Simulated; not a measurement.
# TiO₂: Seebeck coefficient, conductivity and power factor with electrons

TiO₂ in the monoclinic space group P2₁/c; a = 4.780 Å, b = 4.861 Å, c = 5.003 Å and β = 100.1°, at 300 K. Bands from the unnamed code (PBEsol, 8 × 6 × 6 k-points) were interpolated to a fine mesh. The curves assume rigid bands and one relaxation time τ for all carriers.

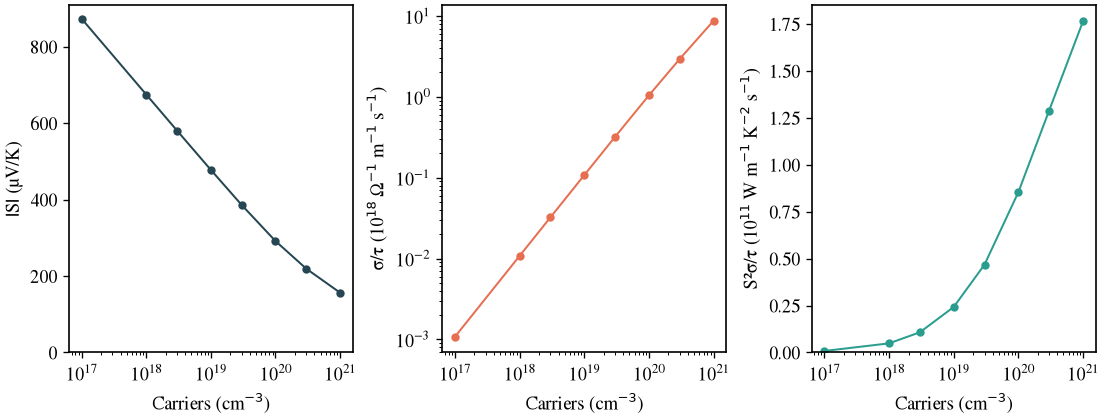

|S| falls with doping while the conductivity rises, so their combination S²σ has a best doping. Here S²σ/τ still rises at 10²¹ cm⁻³, the heaviest doping shown, where |S| is 156 µV/K. To turn this into a power factor one needs τ, which these bands don't give: with τ = 10 fs it would be 18 µW cm⁻¹ K⁻². Dopants may not dissolve in such amounts. TiO₂ normally takes another structure (P4₂/mnm).

Values given without a source come from calculations.

Wall times in the study that this comes from, which may hold more runs than are used here (unnamed code, PBEsol, TiO2, 12 atoms, cutoff 600 eV), all on 4 threads of Intel Xeon 6975P-C (Granite Rapids), shared host:

| run | k-mesh | dense mesh | runs | wall time |
| --- | --- | --- | --- | --- |
| SCF | 4×4×4 | – | 1 | 3.1 s |
| cell relaxation | 6×6×6 | – | 2 | 31 to 52 s each |
| SCF, dense-mesh levels and bands, from a saved state | 6×6×6 | 8×6×6 | 1 | 16 s |
| SCF and states at listed k-points, from a saved state | 6×6×6 | – | 3 | 8.4 to 19 s each |

Each time is that of one step. Some steps read the files of earlier runs, which need not all be listed here.
